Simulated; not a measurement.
This input was run:

```
crystal:
  lattice:
    - [5.4313155564, 0.0, 0.0]
    - [0.0, 5.4313155564, 0.0]
    - [0.0, 0.0, 25.746880091]
  atoms:
    - { symbol: Ir, position: [0.25, 0.25, 0.3107172586] }
    - { symbol: Ir, position: [0.25, 0.75, 0.3107172586] }
    - { symbol: Ir, position: [0.75, 0.25, 0.3107172586] }
    - { symbol: Ir, position: [0.75, 0.75, 0.3107172586] }
    - { symbol: Ir, position: [0.5, 0.5, 0.3852995001] }
    - { symbol: Ir, position: [0.5, 0.0, 0.3852995001] }
    - { symbol: Ir, position: [0.0, 0.5, 0.3852995001] }
    - { symbol: Ir, position: [0.0, 0.0, 0.3852995001] }
    - { symbol: Ir, position: [0.7497750926, 0.750230806, 0.4594139619] }
    - { symbol: Ir, position: [0.7499070929, 0.2456946654, 0.4607150765] }
    - { symbol: Ir, position: [0.254310614, 0.7500870221, 0.4607166308] }
    - { symbol: Ir, position: [0.2498816219, 0.2501144658, 0.4613647339] }
    - { symbol: Ir, position: [0.0096009812, 0.0091129414, 0.5345530073] }
    - { symbol: Ir, position: [-0.0040949433, 0.504089675, 0.5319682211] }
    - { symbol: Ir, position: [0.5016657855, -0.0016646346, 0.5344578754] }
    - { symbol: Ir, position: [0.4908844184, 0.4903982362, 0.5345534445] }
basis:
  ecutwfc: 420
kpoints:
  mp_grid: { grid: [4, 4, 1] }
hamiltonian:
  xc: pbe
  dispersion: d3bj
scf:
  occupations: { method: gaussian, width: 0.1 }
output:
  forces: true
  eigenvalues: true
  write_density: true
  volumetric_format: npy
efield:
  axis: 3
  dipole_correction: true
  ramp_width: 0.04
```

Command:
```bash
dft run input.yaml --threads 4 --pin off --max-ram 10240MiB --backend cpu --events-out ev --progress --plain --runs-dir out
```

What does the potential across the slab give for the work function?

The work function is 5.59 eV on the top face and 5.61 eV on the bottom face. The two vacuum levels nearly agree, so the slab has next to no dipole along its normal. The outermost atoms are 5.8 Å apart, which leaves 20.0 Å of vacuum in a cell 25.7 Å high.

The atoms aren't at rest in this cell (largest force 0.9 eV/Å), so the relaxed material can differ. Spin-orbit coupling is left out, which matters for Ir.

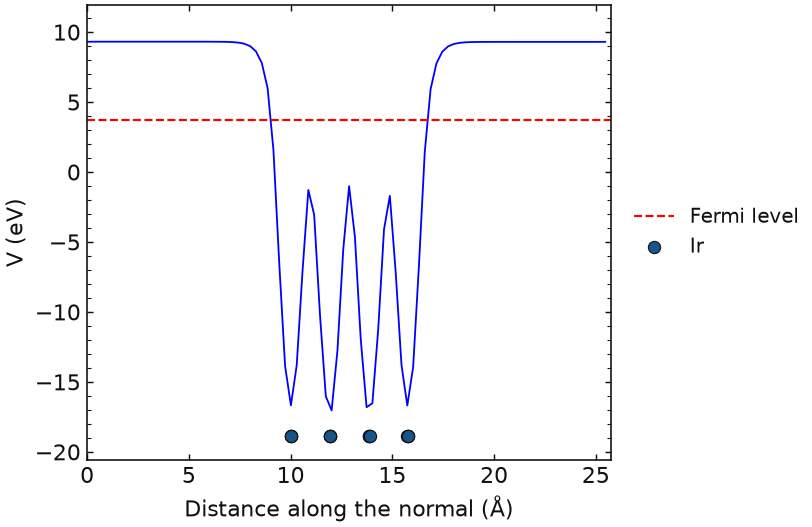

Plane-averaged electrostatic potential energy of an electron across the slab; circles at the bottom mark the heights of the atoms.

Time and hardware: a run of the PBE+D3(BJ) single point behind this (16 atoms in its input) took 19 s on 4 threads of AMD EPYC 7R43 (Zen 3), with a peak memory of 2.5 GiB. The host was shared, and the program was a development build.
